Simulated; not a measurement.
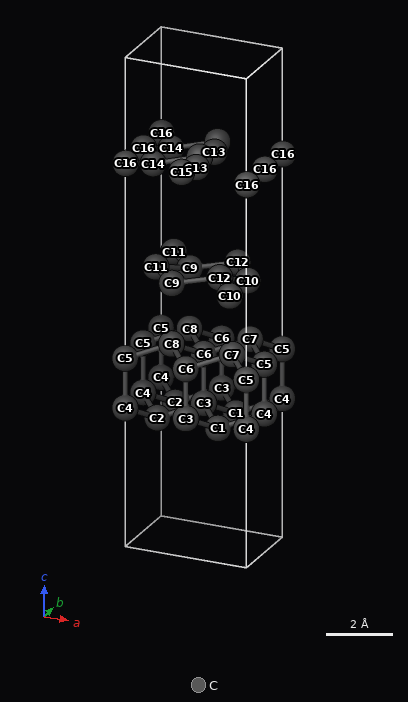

The structure as given in the input (ball-and-stick view of the 1 × 2 repeat of the cell, with the vacuum cut short, seen slightly off an axis; atoms are numbered from 1 in the order of the input). An atom can appear more than once, as a periodic image.

## C: geometry relaxation (part 1 of 3)

The run: geometry relaxation of C (slab, 16 atoms in the cell). Method and program: DFT PBEsol, scalar-relativistic, plane waves, PAW, no spin polarisation.

The structure derives from an entry of the Crystallography Open Database. The input holds or restrains some coordinates. Forces given for the steps count only the free coordinates. It belongs to a series of runs on one base structure; here: upper atoms moved at random (sigma 0.25 Å), then relaxed. Figures and captions count atoms from 1; the log counts them from 0 in places.

**Input file**
```yaml
crystal:
  lattice:
    - [5.0258452082, 0.0, 0.0]
    - [-1.2564613021, 2.1762548129, 0.0]
    - [0.0, 0.0, 21.6683263218]
  atoms:
    - { symbol: C, position: [0.6666666667, 0.6666666667, 0.346127333] }
    - { symbol: C, position: [0.1666666667, 0.6666666667, 0.346127333] }
    - { symbol: C, position: [0.5, 0.0, 0.369800051] }
    - { symbol: C, position: [0.0, 0.0, 0.369800051] }
    - { symbol: C, position: [0.0, 0.0, 0.440818205] }
    - { symbol: C, position: [0.5, 0.0, 0.440818205] }
    - { symbol: C, position: [0.8333333333, 0.3333333333, 0.464490923] }
    - { symbol: C, position: [0.3333333333, 0.3333333333, 0.464490923] }
    - { symbol: C, position: [0.3364037429, 0.3312274058, 0.5514119483] }
    - { symbol: C, position: [0.816655688, 0.307320172, 0.5485469169] }
    - { symbol: C, position: [0.1536507226, 0.670190825, 0.5620877352] }
    - { symbol: C, position: [0.6776449689, 0.6883607434, 0.5621905105] }
    - { symbol: C, position: [0.5218217139, 0.444144505, 0.7208079027] }
    - { symbol: C, position: [0.1519349344, 0.5349447863, 0.7131086503] }
    - { symbol: C, position: [0.4804338631, -0.0995456791, 0.7245946474] }
    - { symbol: C, position: [0.0086210569, -0.0297036676, 0.7214802617] }
basis:
  ecutwfc: 420
kpoints:
  mp_grid: { grid: [6, 12, 1] }
hamiltonian:
  xc: pbesol
scf:
  occupations: { method: gaussian, width: 0.05 }
output:
  forces: true
  eigenvalues: true
  write_density: true
  write_potential: true
  elf: true
  volumetric_format: npy
relax:
  adjacent_minimum: "off"
  f_tol: 0.02
  max_steps: 90
  constraints: [{ sites: [0, 1, 2, 3, 4, 5, 6, 7] }]
efield:
  axis: 3
  dipole_correction: true
  ramp_width: 0.04
```

Run on 2 threads of Arm Neoverse V1, 24 GiB of memory available, shared host.

Launched with:
```bash
dft run input.yaml --threads 2 --pin off --max-ram 5120MiB --backend cpu --events-out ev --progress --plain --runs-dir out
```

**What the program printed**
```
Engine: dft, aarch64-unknown-linux-gnu
Pseudopotentials: kind: paw
Pseudopotential: C, paw, valence charge 4, recommended cutoff 420 eV (normal), C.paw
Functional definition: PBEsol
  exchange = pbesol_x
  correlation = pbesol_c
Crystal: 16 atoms, lattice volume = 236.998 Å³
Basis set: ecut = 420 eV, 4639 PW (Γ), exchange–correlation on 72×36×300 points (8 copies of the dense FFT grid, shifted against one another)
Bands: 48, of which v1, the nominal top of the filled ones, is band 32 counted from 1 (31 counted from 0)
Symmetry: 1 space group operations
Space group: P1 (ITA 1), of the structure as read, at distance tolerance 6.2e-5 Å
k-points: 38 of 72 (time reversal used)
Non-local potential: C, projectors of the file, l = 0: 2, l = 1: 2, l = 2: 1
PAW form: soft (Blöchl's): semilocal exchange-correlation on the pseudo side does not see the compensation charge
PAW frozen core: C, regenerated for the run's functional, and the local potential with it (the file was generated under x = pbe(κ = 0.804, μ = 0.2195149727645171), c = pbe(β = 0.06672455060314922))
PAW one-centre angular grid: C, 110 points (default); XC on 64 Gauss nodes
Initial density: superposition of atomic densities (neutral atoms: chi_scale 0, normalization atom), corrected by the library's trained network
Initial wavefunctions: pseudopotential atomic-orbital guess
Functional: x = pbesol(κ = 0.804, μ = 0.12345679012345678), c = pbesol(β = 0.046)
SCF iter   1: F=—  HF=-3931.575622 eV  |F-HF|=—  |Δ(HF+E_count)|=         —  Δρ=2.99e-2  dr2=2.17e1  ethr=1.77e-3  p=0.137 e·Å  D=1.05e-1 V/Å  ΔV_dip=-2.27 eV  dr2_dipole=8.01e0  V_vac-E_F(+/−)=4.52/6.80 eV  ⟨swp⟩=12.6  Hψ=13140  notcnv=0  defer=223
efield: sawtooth ramp at fractional position 0.0154 (placed from the atoms, in the widest stretch of the axis that holds none; the zero of the levels goes with the place), width 0.0400; the density the first Hamiltonian is built on has a dipole p = 0.137 e·Å; the dipole correction subtracts the counter field D = 1.05e-1 V/Å, which shifts the + side's vacuum level by -2.27 eV against the − side's; the planar-averaged density in the ramp window peaks in size at 2.1e-4 e/Å³
preconditioner: auto → LDOS  [insulator: Δε(μ)=0.113 eV  Ē_g=14.523 eV  σ=0.050 eV  W_gap=0.89  n_scr=36 (ndim 8)  ℏωp=19.3 eV  f_vac=0.474  D(μ)=0.41/eV (n_scr^D=2)  ε∞_Penn≈2.8  β→1.0]
SCF iter   2: F=—  HF=-3933.145357 eV  |F-HF|=—  |Δ(HF+E_count)|=    1.57e0  Δρ=5.05e-2  dr2=6.25e1  ethr=1.77e-3  p=0.071 e·Å  D=5.43e-2 V/Å  ΔV_dip=-1.18 eV  dr2_dipole=2.09e1  V_vac-E_F(+/−)=4.18/5.35 eV  ⟨swp⟩=3.4  Hψ=3314  notcnv=0  defer=393  recentre
SCF iter   3: F=—  HF=-3931.188794 eV  |F-HF|=—  |Δ(HF+E_count)|=    1.96e0  Δρ=1.92e-2  dr2=8.78e0  ethr=1.77e-3  p=0.119 e·Å  D=9.08e-2 V/Å  ΔV_dip=-1.97 eV  dr2_dipole=2.95e0  V_vac-E_F(+/−)=4.53/6.50 eV  ⟨swp⟩=2.9  Hψ=2977  notcnv=0  defer=385
SCF iter   4: F=—  HF=-3931.079210 eV  |F-HF|=—  |Δ(HF+E_count)|=   1.10e-1  Δρ=1.50e-2  dr2=5.17e0  ethr=1.77e-3  p=0.103 e·Å  D=7.85e-2 V/Å  ΔV_dip=-1.70 eV  dr2_dipole=2.22e0  V_vac-E_F(+/−)=4.52/6.22 eV  ⟨swp⟩=1.7  Hψ=2108  notcnv=0  defer=369
SCF iter   5: F=—  HF=-3931.058547 eV  |F-HF|=—  |Δ(HF+E_count)|=   2.07e-2  Δρ=1.01e-2  dr2=2.42e0  ethr=1.77e-3  p=0.103 e·Å  D=7.87e-2 V/Å  ΔV_dip=-1.70 eV  dr2_dipole=1.08e0  V_vac-E_F(+/−)=4.49/6.19 eV  ⟨swp⟩=1.4  Hψ=1565  notcnv=0  defer=371
SCF iter   6: F=—  HF=-3931.056336 eV  |F-HF|=—  |Δ(HF+E_count)|=   2.21e-3  Δρ=9.69e-3  dr2=2.25e0  ethr=1.77e-3  p=0.102 e·Å  D=7.78e-2 V/Å  ΔV_dip=-1.69 eV  dr2_dipole=9.85e-1  V_vac-E_F(+/−)=4.47/6.16 eV  ⟨swp⟩=1.1  Hψ=1453  notcnv=0  defer=371
SCF iter   7: F=—  HF=-3931.051422 eV  |F-HF|=—  |Δ(HF+E_count)|=   4.91e-3  Δρ=8.37e-3  dr2=1.66e0  ethr=1.77e-3  p=0.102 e·Å  D=7.81e-2 V/Å  ΔV_dip=-1.69 eV  dr2_dipole=7.09e-1  V_vac-E_F(+/−)=4.45/6.14 eV  ⟨swp⟩=1.0  Hψ=1449  notcnv=0  defer=371
SCF iter   8: F=—  HF=-3931.043749 eV  |F-HF|=—  |Δ(HF+E_count)|=   7.67e-3  Δρ=5.82e-3  dr2=7.99e-1  ethr=1.77e-3  p=0.104 e·Å  D=7.90e-2 V/Å  ΔV_dip=-1.71 eV  dr2_dipole=3.42e-1  V_vac-E_F(+/−)=4.43/6.15 eV  ⟨swp⟩=1.0  Hψ=1450  notcnv=0  defer=371
SCF iter   9: F=—  HF=-3931.036462 eV  |F-HF|=—  |Δ(HF+E_count)|=   7.29e-3  Δρ=9.71e-4  dr2=2.22e-2  ethr=1.25e-3  p=0.106 e·Å  D=8.10e-2 V/Å  ΔV_dip=-1.76 eV  dr2_dipole=1.04e-2  V_vac-E_F(+/−)=4.41/6.16 eV  ⟨swp⟩=1.0  Hψ=1449  notcnv=0  defer=374
SCF iter  10: F=—  HF=-3931.035974 eV  |F-HF|=—  |Δ(HF+E_count)|=   4.88e-4  Δρ=1.78e-4  dr2=6.52e-4  ethr=3.47e-5  p=0.107 e·Å  D=8.19e-2 V/Å  ΔV_dip=-1.77 eV  dr2_dipole=3.27e-4  V_vac-E_F(+/−)=4.40/6.17 eV  ⟨swp⟩=1.8  Hψ=2005  notcnv=0  defer=378
SCF iter  11: F=—  HF=-3931.035979 eV  |F-HF|=—  |Δ(HF+E_count)|=   4.49e-6  Δρ=3.78e-5  dr2=1.43e-5  ethr=1.02e-6  p=0.108 e·Å  D=8.21e-2 V/Å  ΔV_dip=-1.78 eV  dr2_dipole=8.87e-6  V_vac-E_F(+/−)=4.40/6.17 eV  ⟨swp⟩=1.6  Hψ=2198  notcnv=0  defer=378
iter 12 did not close the SCF: its close was put off until two iterations running show no level that it waits for move by more than its bar (scf_convergence_deferred on its scf_iter line)
SCF iter  12: F=-3931.035982 eV  HF=-3931.035982 eV  |F-HF|=4.50e-7  |Δ(HF+E_count)|=   3.00e-6  Δρ=1.55e-5  dr2=5.55e-7  ethr=1.56e-8  p=0.108 e·Å  D=8.23e-2 V/Å  ΔV_dip=-1.78 eV  dr2_dipole=4.75e-9  V_vac-E_F(+/−)=4.39/6.18 eV  ⟨swp⟩=31.0  Hψ=22072  notcnv=0
iter 13 did not close the SCF: its close was put off until two iterations running show no level that it waits for move by more than its bar (scf_convergence_deferred on its scf_iter line)
SCF iter  13: F=-3931.035982 eV  HF=-3931.035982 eV  |F-HF|=4.77e-7  |Δ(HF+E_count)|=   4.02e-7  Δρ=8.12e-6  dr2=6.53e-7  ethr=8.67e-10  p=0.108 e·Å  D=8.23e-2 V/Å  ΔV_dip=-1.78 eV  dr2_dipole=2.17e-7  V_vac-E_F(+/−)=4.39/6.18 eV  ⟨swp⟩=14.0  Hψ=15732  notcnv=0
SCF iter  14: F=-3931.035982 eV  HF=-3931.035982 eV  |F-HF|=1.14e-7  |Δ(HF+E_count)|=   2.57e-7  Δρ=3.87e-6  dr2=1.46e-7  ethr=8.67e-10  p=0.108 e·Å  D=8.23e-2 V/Å  ΔV_dip=-1.78 eV  dr2_dipole=5.25e-8  V_vac-E_F(+/−)=4.39/6.18 eV  ⟨swp⟩=14.2  Hψ=14752  notcnv=0
SCF 1 converged in 14 iterations: F = -3931.035982 eV  dr2 = 1.46e-7
  greatest PAW one-centre occupation: 0.713 electrons in one spin orbital (limit 2), on the C atom at site 12 (counted from 0), in its partial waves of l = 0
relax step   1: F+E_penalty+E_count = -3931.03598216 eV  Δ(F+E_penalty+E_count) = +0.000e0 eV  max|allowed force component| = 1.124e1 eV/Å  Δτ_max = 0.0000 Å  (14 SCF iters, dr2 threshold 1.00e-5 eV, accepted)
Initial density: handed on by an earlier stage of this run
Initial wavefunctions: those handed on with the density
SCF iter   1: F=—  HF=-3934.533177 eV  |F-HF|=—  |Δ(HF+E_count)|=         —  Δρ=2.32e-2  dr2=2.03e0  ethr=3.10e-3  p=0.108 e·Å  D=8.23e-2 V/Å  ΔV_dip=-1.78 eV  dr2_dipole=7.45e-1  V_vac-E_F(+/−)=4.37/6.15 eV  ⟨swp⟩=5.2  Hψ=6550  notcnv=0  defer=162
efield: sawtooth ramp at fractional position 0.0154 (handed on by an earlier solve), width 0.0400; the density the first Hamiltonian is built on has a dipole p = 0.108 e·Å; the dipole correction subtracts the counter field D = 8.23e-2 V/Å, which shifts the + side's vacuum level by -1.78 eV against the − side's; the planar-averaged density in the ramp window peaks in size at 6.5e-7 e/Å³
preconditioner: auto → LDOS  [metal: Δε(μ)=0.068 eV  Ē_g=14.715 eV  σ=0.050 eV  W_gap=0.49  n_scr=36 (ndim 8)  ℏωp=19.3 eV  f_vac=0.480  D(μ)=4.08/eV (n_scr^D=26)  β→1.0]
SCF iter   2: F=—  HF=-3934.460487 eV  |F-HF|=—  |Δ(HF+E_count)|=   7.27e-2  Δρ=1.43e-2  dr2=1.78e0  ethr=3.10e-3  p=0.145 e·Å  D=1.10e-1 V/Å  ΔV_dip=-2.39 eV  dr2_dipole=6.91e-1  V_vac-E_F(+/−)=3.87/6.26 eV  ⟨swp⟩=3.0  Hψ=3624  notcnv=0  defer=307
SCF iter   3: F=—  HF=-3934.270044 eV  |F-HF|=—  |Δ(HF+E_count)|=   1.90e-1  Δρ=2.79e-3  dr2=1.15e-1  ethr=2.78e-3  p=0.112 e·Å  D=8.56e-2 V/Å  ΔV_dip=-1.85 eV  dr2_dipole=5.14e-2  V_vac-E_F(+/−)=4.35/6.21 eV  ⟨swp⟩=2.3  Hψ=2557  notcnv=0  defer=309
SCF iter   4: F=—  HF=-3934.268796 eV  |F-HF|=—  |Δ(HF+E_count)|=   1.25e-3  Δρ=8.44e-4  dr2=4.66e-3  ethr=1.79e-4  p=0.111 e·Å  D=8.50e-2 V/Å  ΔV_dip=-1.84 eV  dr2_dipole=2.54e-4  V_vac-E_F(+/−)=4.38/6.22 eV  ⟨swp⟩=2.6  Hψ=2160  notcnv=0  defer=357
SCF iter   5: F=—  HF=-3934.268518 eV  |F-HF|=—  |Δ(HF+E_count)|=   2.78e-4  Δρ=2.57e-4  dr2=4.26e-4  ethr=7.28e-6  p=0.112 e·Å  D=8.54e-2 V/Å  ΔV_dip=-1.85 eV  dr2_dipole=2.12e-4  V_vac-E_F(+/−)=4.37/6.22 eV  ⟨swp⟩=2.0  Hψ=2822  notcnv=0  defer=357
SCF iter   6: F=-3934.268440 eV  HF=-3934.268537 eV  |F-HF|=9.76e-5  |Δ(HF+E_count)|=   1.93e-5  Δρ=8.23e-5  dr2=7.81e-5  ethr=1.56e-7  p=0.112 e·Å  D=8.55e-2 V/Å  ΔV_dip=-1.85 eV  dr2_dipole=4.21e-5  V_vac-E_F(+/−)=4.37/6.23 eV  ⟨swp⟩=27.6  Hψ=23010  notcnv=0
SCF 2 converged in 6 iterations: F = -3934.268440 eV  dr2 = 7.81e-5
  greatest PAW one-centre occupation: 0.700 electrons in one spin orbital (limit 2), on the C atom at site 14 (counted from 0), in its partial waves of l = 0
relax step   2: F+E_penalty+E_count = -3934.26843981 eV  Δ(F+E_penalty+E_count) = -3.232e0 eV  max|allowed force component| = 1.099e1 eV/Å  Δτ_max = 0.1914 Å  (6 SCF iters, dr2 threshold 1.00e-4 eV, accepted)
[... from here on the SCF iterations and repeated set-up lines of each step are left out, up to the last step ...]
SCF 3 converged in 7 iterations: F = -3937.527248 eV  dr2 = 1.10e-5
relax step   3: F+E_penalty+E_count = -3937.52724799 eV  Δ(F+E_penalty+E_count) = -3.259e0 eV  max|allowed force component| = 6.459e0 eV/Å  Δτ_max = 0.2000 Å  (7 SCF iters, dr2 threshold 1.00e-4 eV, accepted)
SCF 4 converged in 6 iterations: F = -3938.282672 eV  dr2 = 1.16e-5
relax step   4: F+E_penalty+E_count = -3938.28267159 eV  Δ(F+E_penalty+E_count) = -7.554e-1 eV  max|allowed force component| = 8.923e-1 eV/Å  Δτ_max = 0.2000 Å  (6 SCF iters, dr2 threshold 1.00e-4 eV, accepted)
SCF 5 converged in 6 iterations: F = -3938.308500 eV  dr2 = 6.39e-6
relax step   5: F+E_penalty+E_count = -3938.30850022 eV  Δ(F+E_penalty+E_count) = -2.583e-2 eV  max|allowed force component| = 2.493e-1 eV/Å  Δτ_max = 0.1482 Å  (6 SCF iters, dr2 threshold 4.98e-5 eV, accepted)
SCF 6 converged in 6 iterations: F = -3938.320182 eV  dr2 = 1.34e-6
relax step   6: F+E_penalty+E_count = -3938.32018181 eV  Δ(F+E_penalty+E_count) = -1.168e-2 eV  max|allowed force component| = 1.845e-1 eV/Å  Δτ_max = 0.0497 Å  (6 SCF iters, dr2 threshold 3.88e-6 eV, accepted)
SCF 7 converged in 10 iterations: F = -3938.362370 eV  dr2 = 5.47e-8
relax step   7: F+E_penalty+E_count = -3938.36236957 eV  Δ(F+E_penalty+E_count) = -4.219e-2 eV  max|allowed force component| = 8.451e-1 eV/Å  Δτ_max = 0.2000 Å  (10 SCF iters, dr2 threshold 2.66e-6 eV, accepted)
SCF 8 converged in 12 iterations: F = -3938.425165 eV  dr2 = 8.66e-6
relax step   8: F+E_penalty+E_count = -3938.42516529 eV  Δ(F+E_penalty+E_count) = -6.280e-2 eV  max|allowed force component| = 9.474e-1 eV/Å  Δτ_max = 0.1954 Å  (12 SCF iters, dr2 threshold 1.00e-4 eV, accepted)
SCF 9 converged in 11 iterations: F = -3938.454774 eV  dr2 = 5.50e-5
relax step   9: F+E_penalty+E_count = -3938.45477435 eV  Δ(F+E_penalty+E_count) = -2.961e-2 eV  max|allowed force component| = 1.168e0 eV/Å  Δτ_max = 0.1360 Å  (11 SCF iters, dr2 threshold 1.00e-4 eV, accepted)
SCF 10 converged in 7 iterations: F = -3938.529178 eV  dr2 = 7.66e-6
relax step  10: F+E_penalty+E_count = -3938.52917796 eV  Δ(F+E_penalty+E_count) = -7.440e-2 eV  max|allowed force component| = 1.586e-1 eV/Å  Δτ_max = 0.2000 Å  (7 SCF iters, dr2 threshold 1.00e-4 eV, accepted)
SCF 11 converged in 10 iterations: F = -3938.533846 eV  dr2 = 1.47e-10
relax step  11: F+E_penalty+E_count = -3938.53384636 eV  Δ(F+E_penalty+E_count) = -4.668e-3 eV  max|allowed force component| = 1.162e-1 eV/Å  Δτ_max = 0.0498 Å  (10 SCF iters, dr2 threshold 1.57e-6 eV, accepted)
SCF 12 converged in 9 iterations: F = -3938.537161 eV  dr2 = 2.04e-9
relax step  12: F+E_penalty+E_count = -3938.53716057 eV  Δ(F+E_penalty+E_count) = -3.314e-3 eV  max|allowed force component| = 4.134e-2 eV/Å  Δτ_max = 0.0492 Å  (9 SCF iters, dr2 threshold 8.43e-7 eV, accepted)
SCF 13 converged in 13 iterations: F = -3938.540552 eV  dr2 = 1.67e-8
relax step  13: F+E_penalty+E_count = -3938.54055203 eV  Δ(F+E_penalty+E_count) = -3.391e-3 eV  max|allowed force component| = 4.240e-2 eV/Å  Δτ_max = 0.1400 Å  (13 SCF iters, accepted)
SCF 14 converged in 9 iterations: F = -3938.540976 eV  dr2 = 1.82e-9
relax step  14: F+E_penalty+E_count = -3938.54097620 eV  Δ(F+E_penalty+E_count) = -4.242e-4 eV  max|allowed force component| = 4.242e-2 eV/Å  Δτ_max = 0.0533 Å  (9 SCF iters, accepted)
SCF 15 converged in 6 iterations: F = -3938.541204 eV  dr2 = 4.54e-7
relax step  15: F+E_penalty+E_count = -3938.54120448 eV  Δ(F+E_penalty+E_count) = -2.283e-4 eV  max|allowed force component| = 1.944e-2 eV/Å  Δτ_max = 0.0228 Å  (6 SCF iters, dr2 threshold 1.80e-6 eV, accepted)
iter 1 solved again at ethr=7.07e-10 eV; its pass at ethr=3.10e-3 eV (dr2=4.52e-7 eV) is discarded
SCF iter   1: F=—  HF=-3938.541216 eV  |F-HF|=—  |Δ(HF+E_count)|=         —  Δρ=9.82e-6  dr2=4.55e-7  ethr=7.07e-10  p=0.076 e·Å  D=5.79e-2 V/Å  ΔV_dip=-1.26 eV  dr2_dipole=8.93e-8  V_vac-E_F(+/−)=4.51/5.76 eV  ⟨swp⟩=1.0  Hψ=4560  notcnv=0
efield: sawtooth ramp at fractional position 0.0154 (handed on by an earlier solve), width 0.0400; the density the first Hamiltonian is built on has a dipole p = 0.076 e·Å; the dipole correction subtracts the counter field D = 5.79e-2 V/Å, which shifts the + side's vacuum level by -1.26 eV against the − side's; the planar-averaged density in the ramp window peaks in size at 1.1e-6 e/Å³
preconditioner: auto → LDOS  [metal: Δε(μ)=0.035 eV  Ē_g=14.521 eV  σ=0.050 eV  W_gap=0.36  n_scr=36 (ndim 8)  ℏωp=19.3 eV  f_vac=0.425  D(μ)=2.01/eV (n_scr^D=8)  β→1.0]
SCF iter   2: F=—  HF=-3938.541205 eV  |F-HF|=—  |Δ(HF+E_count)|=   1.14e-5  Δρ=1.77e-5  dr2=3.85e-6  ethr=7.07e-10  p=0.076 e·Å  D=5.80e-2 V/Å  ΔV_dip=-1.26 eV  dr2_dipole=5.28e-7  V_vac-E_F(+/−)=4.51/5.76 eV  ⟨swp⟩=2.0  Hψ=2569  notcnv=0
SCF iter   3: F=—  HF=-3938.541205 eV  |F-HF|=—  |Δ(HF+E_count)|=   7.11e-9  Δρ=6.64e-6  dr2=6.29e-7  ethr=7.07e-10  p=0.076 e·Å  D=5.79e-2 V/Å  ΔV_dip=-1.26 eV  dr2_dipole=1.62e-7  V_vac-E_F(+/−)=4.51/5.76 eV  ⟨swp⟩=2.1  Hψ=2087  notcnv=0
SCF iter   4: F=-3938.541205 eV  HF=-3938.541205 eV  |F-HF|=2.17e-8  |Δ(HF+E_count)|=   8.76e-9  Δρ=1.60e-6  dr2=2.37e-8  ethr=1.56e-10  p=0.076 e·Å  D=5.79e-2 V/Å  ΔV_dip=-1.26 eV  dr2_dipole=1.83e-9  V_vac-E_F(+/−)=4.51/5.76 eV  ⟨swp⟩=12.9  Hψ=13490  notcnv=0
SCF 16 converged in 4 iterations: F = -3938.541205 eV  dr2 = 2.37e-8
relax step  16: F+E_penalty+E_count = -3938.54120490 eV  Δ(F+E_penalty+E_count) = -4.239e-7 eV  max|allowed force component| = 1.941e-2 eV/Å  Δτ_max = 0.0000 Å  (4 SCF iters, accepted)
```

Time and hardware: the PBEsol relaxation behind this (16 atoms in its input) took 9.1 min on 2 threads of Arm Neoverse V1. The machine was shared, and the program was a development build.
